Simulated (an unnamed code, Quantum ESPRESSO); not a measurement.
**NaI (Fm-3m): Raman and infrared activity**

Aim: Raman and infrared lines of NaI (Fm-3m).

Program: Quantum ESPRESSO 8.0 development, patched. Level of theory: DFT LDA, scalar-relativistic, plane waves, PseudoDojo norm-conserving pseudopotentials. Results are calculated unless marked as measured.

## (1) The structure

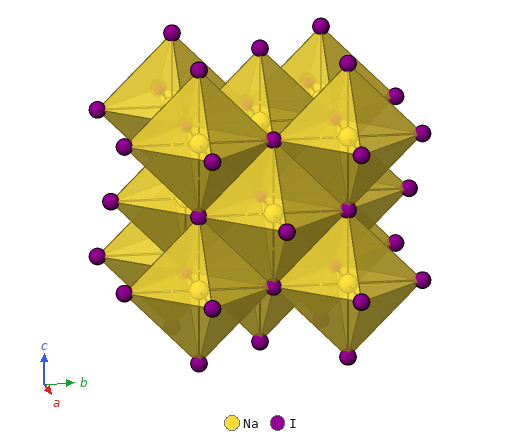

The cell as given, slightly off an axis (sodium yellow, iodine purple). This picture shows the conventional cell, with its axes. Some periodic images of atoms are drawn too.

Structure file:

```cif
data_structure
_symmetry_space_group_name_H-M 'Fm-3m'
_symmetry_Int_Tables_number 225
_cell_length_a 6.4728
_cell_length_b 6.4728
_cell_length_c 6.4728
_cell_angle_alpha 90.000
_cell_angle_beta 90.000
_cell_angle_gamma 90.000
_cell_volume 271.19
loop_
_atom_site_label
_atom_site_type_symbol
_atom_site_symmetry_multiplicity
_atom_site_Wyckoff_symbol
_atom_site_fract_x
_atom_site_fract_y
_atom_site_fract_z
_atom_site_occupancy
Na1 Na 4 a 0.00000 0.00000 0.00000 1
I1 I 4 b 0.00000 0.50000 0.00000 1
```

## (2) A first look

A cheap run with smearing and empty bands tells whether the crystal has a gap, which decides between fixed occupations and smearing later on.

probe.in

```
&CONTROL
  calculation = 'scf'
  prefix      = 'x'
  outdir      = './tmp'
  pseudo_dir  = './pseudo'
  tprnfor     = .true.
  tstress     = .true.
  verbosity   = 'high'
/
&SYSTEM
  ibrav       = 2
  celldm(1)   = 12.23181926
  nat         = 2
  ntyp        = 2
  ecutwfc     = 88.0
  occupations = 'smearing'
  smearing    = 'gaussian'
  degauss     = 0.01
/
&ELECTRONS
  conv_thr         = 1.0d-07
  mixing_beta      = 0.7
  electron_maxstep = 100
/
ATOMIC_SPECIES
 Na     22.9898  Na.upf
 I     126.9045  I.upf
ATOMIC_POSITIONS crystal
 Na     0.000000000   0.000000000   0.000000000
 I      0.500000000   0.500000000   0.500000000
K_POINTS automatic
 6 6 6 0 0 0
```

The run is started by

```console
$ OMP_NUM_THREADS=1 mpirun -n 4 pw.x -nk 4 -in probe.in > probe.out
```

The log of the run:

```text
[banners, grids, parts of the stress and lines that vanish by symmetry left out]
Program PWSCF v.8.0dev
     bravais-lattice index     =            2
     lattice parameter (alat)  =      12.2318  a.u.
[...]
kinetic-energy cutoff     =      88.0000  Ry
     charge density cutoff     =     352.0000  Ry
     scf convergence threshold =      1.0E-07
[...]
Exchange-correlation= SLA-PW-NOGX-NOGC
                           (   1   4   0   0   0   0   0)
[...]
48 Sym. Ops., with inversion, found
[...]
(     0          1          0      )
                  (     0          0          1      )
[...]
(  0.0000000  1.0000000  0.0000000 )
                  (  0.0000000  0.0000000  1.0000000 )
[...]
(     1          0         -1      )
                  (     0          0         -1      )
[...]
(  0.0000000 -1.0000000  0.0000000 )
[...]
(     0          1         -1      )
                  (     0          1          0      )
[...]
( -1.0000000  0.0000000  0.0000000 )
                  (  0.0000000  1.0000000  0.0000000 )
[...]
number of k points=    16  Gaussian smearing, width (Ry)=  0.0100
[...]
End of self-consistent calculation
[...]
the Fermi energy is     4.0233 ev
!    total energy              =    -117.44288913 Ry
[...]
convergence has been achieved in   5 iterations
[...]
atom    1 type  1   force =     0.00000000    0.00000000    0.00000000
     atom    2 type  2   force =     0.00000000    0.00000000    0.00000000
[...]
Total force =     0.000000     Total SCF correction =     0.000000
[...]
total   stress  (Ry/bohr**3)                   (kbar)     P=      -16.30
[...]
XML data file, charge density, pseudopotentials, collected wavefunctions

   JOB DONE.
```

Run time: 3.6 s. Hardware: 4 MPI ranks of Intel Xeon 6975P-C (Granite Rapids), shared host.

This step gave:

```
volume per atom   : 33.90 Å³
pressure          : -1.630 GPa
gap on the k-mesh : 3.329 eV
```

A gap of 3.3 eV opens on this mesh, so the crystal is taken as an insulator; the start stands at -1.6 GPa.

## (3) Relaxing the cell and atoms

The harmonic expansion starts where the forces on the atoms vanish, and stress shifts the frequencies, so cell and atoms are relaxed with tight thresholds.

relax.in

```
&CONTROL
  calculation   = 'vc-relax'
  prefix        = 'x'
  outdir        = './tmp'
  pseudo_dir    = './pseudo'
  tprnfor       = .true.
  tstress       = .true.
  forc_conv_thr = 2.0d-05
  etot_conv_thr = 1.0d-07
  nstep         = 40
/
&SYSTEM
  ibrav       = 2
  celldm(1)   = 12.23181926
  nat         = 2
  ntyp        = 2
  ecutwfc     = 88.0
  occupations = 'fixed'
  nbnd        = 10
/
&ELECTRONS
  conv_thr         = 1.0d-11
  mixing_beta      = 0.7
  electron_maxstep = 100
/
&IONS
/
&CELL
  press_conv_thr = 0.2
/
ATOMIC_SPECIES
 Na     22.9898  Na.upf
 I     126.9045  I.upf
ATOMIC_POSITIONS crystal
 Na     0.000000000   0.000000000   0.000000000
 I      0.500000000   0.500000000   0.500000000
K_POINTS automatic
 8 8 8 0 0 0
```

The run is started by

```console
$ OMP_NUM_THREADS=1 mpirun -n 4 pw.x -nk 4 -in relax.in > relax.out
```

The log of the run:

```text
[banners, grids, parts of the stress and lines that vanish by symmetry left out]
[banner, memory and clock lines left out]
Program PWSCF v.8.0dev

[...]
kinetic-energy cutoff     =      88.0000  Ry
     charge density cutoff     =     352.0000  Ry
     scf convergence threshold =      1.0E-11
[...]
energy convergence thresh.=      1.0E-07
     force convergence thresh. =      2.0E-05
     press convergence thresh. =      2.0E-01
     Exchange-correlation= SLA-PW-NOGX-NOGC
                           (   1   4   0   0   0   0   0)
[...]
48 Sym. Ops., with inversion, found
[...]
number of k points=    29
[...]
End of self-consistent calculation
[...]
highest occupied, lowest unoccupied level (ev):     1.5404    4.8699
!    total energy              =    -117.44290246 Ry
[...]
convergence has been achieved in  10 iterations
[...]
atom    1 type  1   force =    -0.00000000    0.00000000   -0.00000000
     atom    2 type  2   force =     0.00000000    0.00000000    0.00000000
     Total force =     0.000000     Total SCF correction =     0.000000
[...]
total   stress  (Ry/bohr**3)                   (kbar)     P=      -16.19
[...]
number of bfgs steps    =   0
[...]
CELL_PARAMETERS (alat= 12.23181926)
[...]
ATOMIC_POSITIONS (crystal)
Na               0.0000000000       -0.0000000000        0.0000000000
I                0.5000000000        0.5000000000        0.5000000000
[...]
New effective cutoffs (rho, wfc):  353.41   88.48
[...]
End of self-consistent calculation
[...]
highest occupied, lowest unoccupied level (ev):     1.6061    4.9570
!    total energy              =    -117.44330367 Ry
[...]
convergence has been achieved in   7 iterations
[...]
atom    1 type  1   force =     0.00000000    0.00000000    0.00000000
     atom    2 type  2   force =    -0.00000000   -0.00000000    0.00000000
     Total force =     0.000000     Total SCF correction =     0.000000
[...]
total   stress  (Ry/bohr**3)                   (kbar)     P=      -15.14
[...]
number of bfgs steps    =   1
[...]
WARNING: bfgs curvature condition failed, Theta= 0.860
[...]
CELL_PARAMETERS (alat= 12.23181926)
[...]
ATOMIC_POSITIONS (crystal)
Na               0.0000000000       -0.0000000000        0.0000000000
I                0.5000000000        0.5000000000        0.5000000000
[...]
New effective cutoffs (rho, wfc):  356.35   89.22
[...]
End of self-consistent calculation
[...]
highest occupied, lowest unoccupied level (ev):     1.7062    5.0902
!    total energy              =    -117.44384959 Ry
[...]
convergence has been achieved in   8 iterations
[...]
atom    1 type  1   force =    -0.00000000   -0.00000000    0.00000000
     atom    2 type  2   force =     0.00000000    0.00000000    0.00000000
     Total force =     0.000000     Total SCF correction =     0.000000
[...]
total   stress  (Ry/bohr**3)                   (kbar)     P=      -13.46
[...]
number of bfgs steps    =   2
[...]
CELL_PARAMETERS (alat= 12.23181926)
[...]
ATOMIC_POSITIONS (crystal)
[...]
New effective cutoffs (rho, wfc):  360.84   90.34
[...]
End of self-consistent calculation
[...]
convergence has been achieved in   8 iterations
[...]
atom    1 type  1   force =    -0.00000000   -0.00000000    0.00000000
     atom    2 type  2   force =     0.00000000    0.00000000    0.00000000
     Total force =     0.000000     Total SCF correction =     0.000000
[...]
total   stress  (Ry/bohr**3)                   (kbar)     P=       -6.03
[...]
number of bfgs steps    =   4
[...]
CELL_PARAMETERS (alat= 12.23181926)
[...]
ATOMIC_POSITIONS (crystal)
[...]
New effective cutoffs (rho, wfc):  376.48   94.26
[...]
highest occupied, lowest unoccupied level (ev):     2.4115    6.0358
!    total energy              =    -117.44551563 Ry
[...]
convergence has been achieved in   8 iterations
[...]
atom    1 type  1   force =     0.00000000    0.00000000    0.00000000
     atom    2 type  2   force =     0.00000000    0.00000000    0.00000000
     Total force =     0.000000     Total SCF correction =     0.000000
[...]
total   stress  (Ry/bohr**3)                   (kbar)     P=        0.82
[...]
number of bfgs steps    =   5
[...]
CELL_PARAMETERS (alat= 12.23181926)
[...]
ATOMIC_POSITIONS (crystal)
[...]
New effective cutoffs (rho, wfc):  375.43   94.00
[...]
highest occupied, lowest unoccupied level (ev):     2.3740    5.9852
!    total energy              =    -117.44552014 Ry
[...]
convergence has been achieved in   7 iterations
[...]
atom    1 type  1   force =     0.00000000    0.00000000    0.00000000
     atom    2 type  2   force =     0.00000000   -0.00000000   -0.00000000
     Total force =     0.000000     Total SCF correction =     0.000000
[...]
total   stress  (Ry/bohr**3)                   (kbar)     P=       -0.05
[...]
number of bfgs steps    =   6
[...]
CELL_PARAMETERS (alat= 12.23181926)
[...]
ATOMIC_POSITIONS (crystal)
[...]
New effective cutoffs (rho, wfc):  375.49   94.01
[...]
End of self-consistent calculation
[...]
highest occupied, lowest unoccupied level (ev):     2.3761    5.9881
!    total energy              =    -117.44552015 Ry
[...]
convergence has been achieved in   4 iterations
[...]
atom    1 type  1   force =     0.00000000    0.00000000    0.00000000
     atom    2 type  2   force =    -0.00000000   -0.00000000    0.00000000
     Total force =     0.000000     Total SCF correction =     0.000000
[...]
total   stress  (Ry/bohr**3)                   (kbar)     P=       -0.00
[...]
bfgs converged in   8 scf cycles and   7 bfgs steps
[...]
End of BFGS Geometry Optimization
     Final enthalpy           =    -117.4455201530 Ry
     File ./tmp/x.bfgs deleted, as requested
[...]
CELL_PARAMETERS (alat= 12.23181926)
[...]
ATOMIC_POSITIONS (crystal)
Na               0.0000000000       -0.0000000000       -0.0000000000
I                0.5000000000        0.5000000000        0.5000000000
[...]
Final scf calculation at the relaxed structure.
[...]
kinetic-energy cutoff     =      88.0000  Ry
     charge density cutoff     =     352.0000  Ry
     scf convergence threshold =      1.0E-13
[...]
press convergence thresh. =      2.0E-01
     Exchange-correlation= SLA-PW-NOGX-NOGC
                           (   1   4   0   0   0   0   0)
[...]
48 Sym. Ops., with inversion, found
[...]
number of k points=    29
[...]
End of self-consistent calculation
[...]
highest occupied, lowest unoccupied level (ev):     2.3761    5.9881
!    total energy              =    -117.44550307 Ry
[...]
convergence has been achieved in  10 iterations
[...]
atom    1 type  1   force =    -0.00000000    0.00000000    0.00000000
     atom    2 type  2   force =     0.00000000    0.00000000    0.00000000
     Total force =     0.000000     Total SCF correction =     0.000000
[...]
total   stress  (Ry/bohr**3)                   (kbar)     P=        0.01
[...]
XML data file, charge density, pseudopotentials, collected wavefunctions
```

Run time: 44 s. Hardware: 4 MPI ranks; 2.9 min of CPU time.

The steps of the relaxation:

```tsv
step	energy less that of the first step (eV)	largest force (eV/Å)	pressure (GPa)	volume (Å³)
1	0.0000	0.0000	-1.62	67.80
2	-0.0055	0.0000	-1.51	67.24
3	-0.0129	0.0000	-1.35	66.41
4	-0.0222	0.0000	-1.07	65.17
5	-0.0318	0.0000	-0.60	63.35
6	-0.0356	0.0000	0.08	61.16
7	-0.0356	0.0000	-0.01	61.41
8	-0.0356	0.0000	0.00	61.40
9	-0.0354	0.0000	0.00	61.40
```

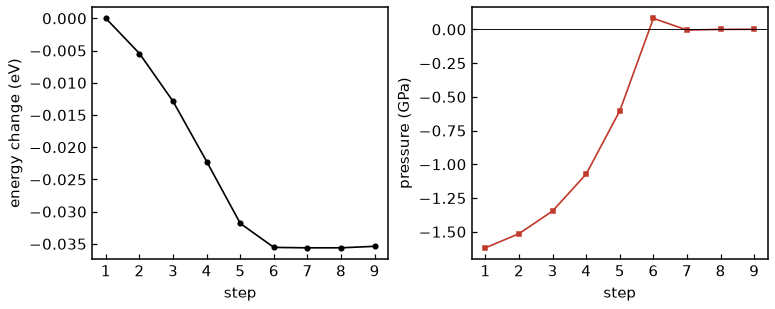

Energy and pressure along the relaxation.

```tsv
conventional cell, symmetrised	before	after	change
a (Å)	6.473	6.262	-3.3 %
b (Å)	6.473	6.262	-3.3 %
c (Å)	6.473	6.262	-3.3 %
volume (Å³/atom)	33.90	30.70	-9.4 %
```

The relaxed structure:

```
Na I
1.0
    -3.13115    0.00000    3.13115
     0.00000    3.13115    3.13115
    -3.13115    3.13115    0.00000
Na I
1 1
Direct
  0.00000 0.00000 0.00000
  0.50000 0.50000 0.50000
```

The last row of the table of steps is pw.x's closing run on a basis chosen anew for the final cell, so its energy can jump.

This step gave:

```
volume per atom   : 30.70 Å³
pressure          : 0.001 GPa
gap on the k-mesh : 3.612 eV
```

The volume changes by -9.4 % from the cell with which this run began.

## (4) Ground state

Perturbation theory inherits every error of the wavefunctions, so the threshold is set near the limit of the arithmetic. With a gap, occupations are fixed, which also allows the response to an electric field.

scf.in

```
&CONTROL
  calculation = 'scf'
  prefix      = 'x'
  outdir      = './tmp'
  pseudo_dir  = './pseudo'
  tprnfor     = .true.
  tstress     = .true.
/
&SYSTEM
  ibrav       = 2
  celldm(1)   = 11.83403079
  nat         = 2
  ntyp        = 2
  ecutwfc     = 88.0
  occupations = 'fixed'
  nbnd        = 10
/
&ELECTRONS
  conv_thr         = 1.0d-12
  mixing_beta      = 0.7
  electron_maxstep = 100
/
ATOMIC_SPECIES
 Na     22.9898  Na.upf
 I     126.9045  I.upf
ATOMIC_POSITIONS crystal
 Na     0.000000000   0.000000000   0.000000000
 I      0.500000000   0.500000000   0.500000000
K_POINTS automatic
 8 8 8 0 0 0
```

The run is started by

```console
$ OMP_NUM_THREADS=1 mpirun -n 4 pw.x -nk 4 -in scf.in > scf.out
```

The log of the run:

```text
[banners, grids, parts of the stress and lines that vanish by symmetry left out]
[banner, memory and clock lines left out]
Program PWSCF v.8.0dev

[...]
kinetic-energy cutoff     =      88.0000  Ry
     charge density cutoff     =     352.0000  Ry
     scf convergence threshold =      1.0E-12
[...]
Exchange-correlation= SLA-PW-NOGX-NOGC
                           (   1   4   0   0   0   0   0)
[...]
48 Sym. Ops., with inversion, found
[...]
number of k points=    29
[...]
End of self-consistent calculation
[...]
highest occupied, lowest unoccupied level (ev):     2.3761    5.9881
!    total energy              =    -117.44550307 Ry
[...]
convergence has been achieved in  10 iterations
[...]
atom    1 type  1   force =     0.00000000   -0.00000000    0.00000000
     atom    2 type  2   force =     0.00000000    0.00000000    0.00000000
     Total force =     0.000000     Total SCF correction =     0.000000
[...]
total   stress  (Ry/bohr**3)                   (kbar)     P=        0.01
[...]
XML data file, charge density, pseudopotentials, collected wavefunctions
```

Run time: 6.7 s. Hardware: 4 MPI ranks; 26 s of CPU time.

The cell stands at 0.001 GPa, close enough for phonons.

(Part 1 of 3 ends here.)

[Host names and launcher messages were left out of these logs when they were recorded.]

[Logs are printed without paths, hosts, clocks, repeated set-up lines and the standing remarks that a program may print on its own settings, such as how far it seeks lower states.]

[Hosts, paths, dates, database ids (printed as entryN), source tags and the programs' standing remarks are cut or masked in the printed files.]
